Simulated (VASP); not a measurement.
# Band structure of PdTe, by element

PdTe in the hexagonal space group P6₃/mmc, with a = 4.157 Å and c = 5.615 Å. Calculated in VASP with the PBEsol functional (7 × 7 × 5 k-points). The size of the dots shows how much of each state lies on each element, as shares of the weight projected on atoms.

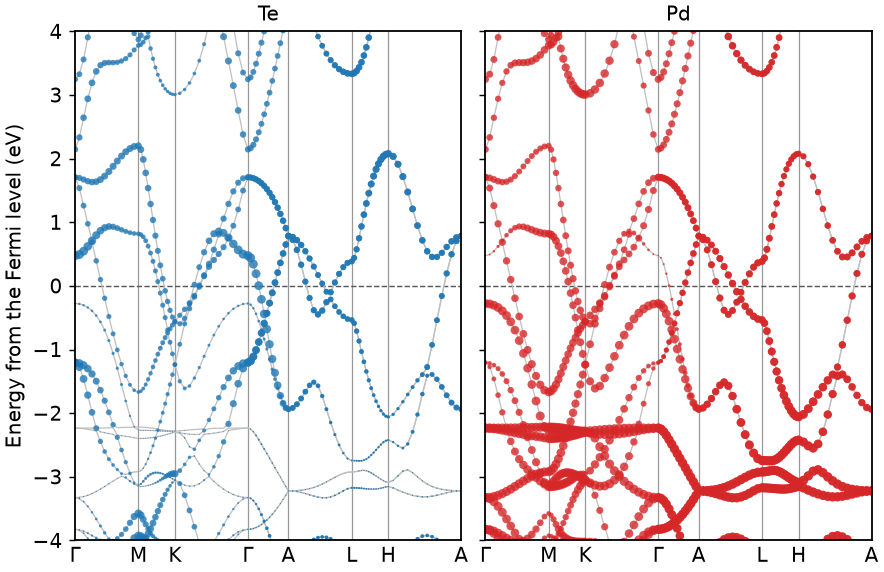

Within 0.3 eV of the Fermi level the states on these lines have 58 % of their weight on Pd and 42 % on Te. The run leaves out spin–orbit coupling, which for Te splits and shifts bands noticeably.

Run time: 34 s on 4 MPI ranks of Intel Xeon 6975P-C (Granite Rapids), shared host (VASP, SCF and bands, PBEsol, TePd, 4 atoms, k-mesh 7×7×5, cutoff 400 eV).
